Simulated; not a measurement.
**Run report: HF, geometry relaxation**

The run: geometry relaxation of HF. Method and program: RKS PBE0-D4/def2-TZVP.

Figures and captions count atoms from 1; the log counts them from 0 in places.

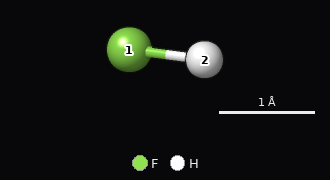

**Figure 1.** The starting structure (ball-and-stick view, seen at a tilt; atoms are numbered from 1 in the order of the input).

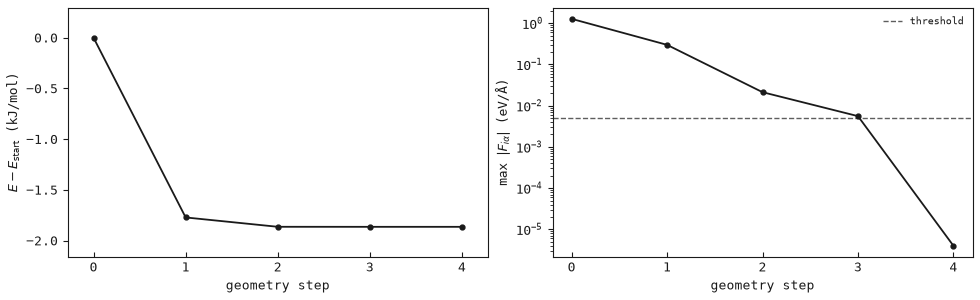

**Figure 2.** Progress of the relaxation, step by step (the first geometry is step 0 here and step 1 in the log). After 4 geometry steps the energy has fallen by 1.86 kJ/mol. Largest force component: 1.3 eV/Å at the start, under 0.0001 eV/Å at the end. The largest moves after the best rigid fit, 0.013 Å, are those of F1 and H2. By element the largest moves are H 0.013 Å, F 0.013 Å. Among the contacts that change: F1–H2 0.946 → 0.920 Å. (Atoms are counted from 1 in the order of the input.)

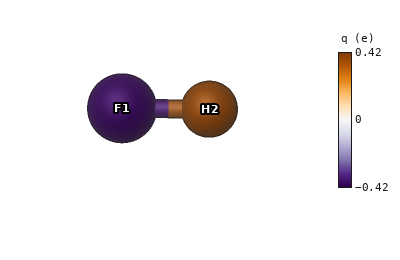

**Figure 3.** Mulliken charges, as the colour of each atom (ball-and-stick view, seen at a tilt; atoms are numbered from 1 in the order of the input). By element: F −0.40 and H +0.40 e.

The input and output of the run follow.

**The input**
```yaml
crystal:
  periodic: [false, false, false]
  atoms:
    - {symbol: F, position_ang: [1.688513, 0.339367, -3.329556]}
    - {symbol: H, position_ang: [1.263393, 0.254350, -2.488658]}
basis:
  gaussian: {orbitals: def2-TZVP}
hamiltonian: {xc: pbe0, dispersion: d4}
relax: {f_tol: 0.005, max_steps: 200}
```

Run as:
```bash
dft run in.yaml --threads 4 --pin off --events-out ev --progress --plain --max-ram 9574MiB
```

**The program's output**
```
Functional definition: PBE0
  name "PBE0"
  cite "Adamo & Barone, J. Chem. Phys. 110, 6158 (1999) doi:10.1063/1.478522"
  cite "Perdew, Burke & Ernzerhof, Phys. Rev. Lett. 77, 3865 (1996) doi:10.1103/PhysRevLett.77.3865"
  parent pbe
  parameter a = 0.25
  parameter kappa = 0.804
  parameter beta = 0.06672455060314922
  exchange = (1 - a)*pbe_x(kappa = kappa, mu = beta*pi^2/3) + a*exact_x
  correlation = pbe_c(beta = beta)
200 factors; their error is unknown
mean field evaluation 1: about -2730.3982 eV, gradient 3.1e1 eV
mean field evaluation 2: about -2729.0373 eV, gradient 4.6e1 eV
mean field evaluation 4: about -2731.7697 eV, gradient 1.4e-1 eV
mean field evaluation 8: about -2731.7824 eV, gradient 1.1e-2 eV
mean field -2731.78237262 eV, -100.3911505254 hartree, gradient 6.8e-6 eV, S^2 0.000000; 0 other end points of the search recorded, 0 dependent functions left out
the calculation of the forces begins
reference -2731.78238143 eV, -100.3911508490 hartree; 5, 5 occupied and 32, 32 virtual orbitals, 200 factors
relax step   1: F+E_penalty+E_count = -2731.78389444 eV  Δ(F+E_penalty+E_count) = +0.000e0 eV  max|allowed force component| = 1.279e0 eV/Å  Δτ_max = 0.0000 Å  (21 SCF iters, accepted)
these checks for a lower state are left out or cut short: starts, cluster_reference, orbital_swaps, neighbouring_geometries, increment
200 factors; their error is unknown
mean field evaluation 16: about -2731.7880 eV, gradient 4.6e-3 eV
mean field -2731.80073906 eV, -100.3918254794 hartree, gradient 2.5e-5 eV, S^2 0.000000; 0 other end points of the search recorded, 0 dependent functions left out
the calculation of the forces begins
reference -2731.80074758 eV, -100.3918257925 hartree; 5, 5 occupied and 32, 32 virtual orbitals, 200 factors
relax step   2: F+E_penalty+E_count = -2731.80225421 eV  Δ(F+E_penalty+E_count) = -1.836e-2 eV  max|allowed force component| = 2.992e-1 eV/Å  Δτ_max = 0.0102 Å  (24 SCF iters, accepted)
these checks for a lower state are left out or cut short: starts, cluster_reference, orbital_swaps, neighbouring_geometries, increment
200 factors; their error is unknown
mean field -2731.80169539 eV, -100.3918606238 hartree, gradient 2.5e-5 eV, S^2 0.000000; 0 other end points of the search recorded, 0 dependent functions left out
the calculation of the forces begins
reference -2731.80170382 eV, -100.3918609337 hartree; 5, 5 occupied and 32, 32 virtual orbitals, 200 factors
relax step   3: F+E_penalty+E_count = -2731.80320855 eV  Δ(F+E_penalty+E_count) = -9.543e-4 eV  max|allowed force component| = 2.127e-2 eV/Å  Δτ_max = 0.0030 Å  (25 SCF iters, accepted)
these checks for a lower state are left out or cut short: starts, cluster_reference, orbital_swaps, neighbouring_geometries, increment
200 factors; their error is unknown
mean field evaluation 32: about -2731.7890 eV, gradient 2.0e-5 eV
mean field -2731.80169961 eV, -100.3918607789 hartree, gradient 2.5e-5 eV, S^2 0.000000; 0 other end points of the search recorded, 0 dependent functions left out
the calculation of the forces begins
reference -2731.80170805 eV, -100.3918610891 hartree; 5, 5 occupied and 32, 32 virtual orbitals, 200 factors
relax step   4: F+E_penalty+E_count = -2731.80321294 eV  Δ(F+E_penalty+E_count) = -4.384e-6 eV  max|allowed force component| = 5.577e-3 eV/Å  Δτ_max = 0.0002 Å  (25 SCF iters, accepted)
these checks for a lower state are left out or cut short: starts, cluster_reference, orbital_swaps, neighbouring_geometries, increment
200 factors; their error is unknown
mean field -2731.80169997 eV, -100.3918607921 hartree, gradient 2.5e-5 eV, S^2 0.000000; 0 other end points of the search recorded, 0 dependent functions left out
the calculation of the forces begins
reference -2731.80170840 eV, -100.3918611022 hartree; 5, 5 occupied and 32, 32 virtual orbitals, 200 factors
relax step   5: F+E_penalty+E_count = -2731.80321326 eV  Δ(F+E_penalty+E_count) = -3.244e-7 eV  max|allowed force component| = 4.443e-6 eV/Å  Δτ_max = 0.0001 Å  (25 SCF iters, accepted)
200 factors; their error is unknown
mean field evaluation 64: about -2731.8017 eV, gradient 1.7e-4 eV
mean field -2731.80169997 eV, -100.3918607921 hartree, gradient 2.5e-5 eV, S^2 0.000000; 1 other end points of the search recorded, 0 dependent functions left out
the calculation of the forces begins
reference -2731.80170840 eV, -100.3918611022 hartree; 5, 5 occupied and 32, 32 virtual orbitals, 200 factors
Total energy: -2731.80322170 eV, -100.3919167147 hartree
Atom 0 at     1.682666     0.338198    -3.317990 Å, force    -0.000002    -0.000000     0.000004 eV/Å
Atom 1 at     1.269240     0.255519    -2.500224 Å, force     0.000002     0.000000    -0.000004 eV/Å
Dipole moment:    -0.180110    -0.036019     0.356263 e Å
```

**Trajectory as extended XYZ (Å, eV, eV/Å), 5 frames, from step=1 to step=5**
```
2
Properties=species:S:1:pos:R:3:forces:R:3 step=1 energy=-2731.78389
F     1.6885    0.3394   -3.3296   -0.6466  -0.1293   1.2790
H     1.2634    0.2544   -2.4887    0.6466   0.1293  -1.2790
2
Properties=species:S:1:pos:R:3:forces:R:3 step=2 energy=-2731.80225
F     1.6839    0.3385   -3.3205   -0.1513  -0.0302   0.2992
H     1.2680    0.2553   -2.4977    0.1513   0.0302  -0.2992
2
Properties=species:S:1:pos:R:3:forces:R:3 step=3 energy=-2731.80321
F     1.6826    0.3382   -3.3178    0.0108   0.0022  -0.0213
H     1.2693    0.2555   -2.5004   -0.0108  -0.0022   0.0213
2
Properties=species:S:1:pos:R:3:forces:R:3 step=4 energy=-2731.80321
F     1.6827    0.3382   -3.3180   -0.0028  -0.0006   0.0056
H     1.2692    0.2555   -2.5002    0.0028   0.0006  -0.0056
2
Properties=species:S:1:pos:R:3:forces:R:3 step=5 energy=-2731.80321
F     1.6827    0.3382   -3.3180    0.0000   0.0000   0.0000
H     1.2692    0.2555   -2.5002    0.0000   0.0000   0.0000
```

**Summary**

- outcome: converged
- total energy: −2731.8032 eV
- mean-field energy: −2731.8017 eV
- dispersion energy: −0.0015 eV
- SCF solution under orbital rotations: stable
- largest force (length of the vector) at the end: under 0.001 eV/Å
- dipole moment: 1.93 D
- hardware: 4 threads of Arm Neoverse V2, 23 GiB of memory available, shared host
- peak memory: 0.52 GiB
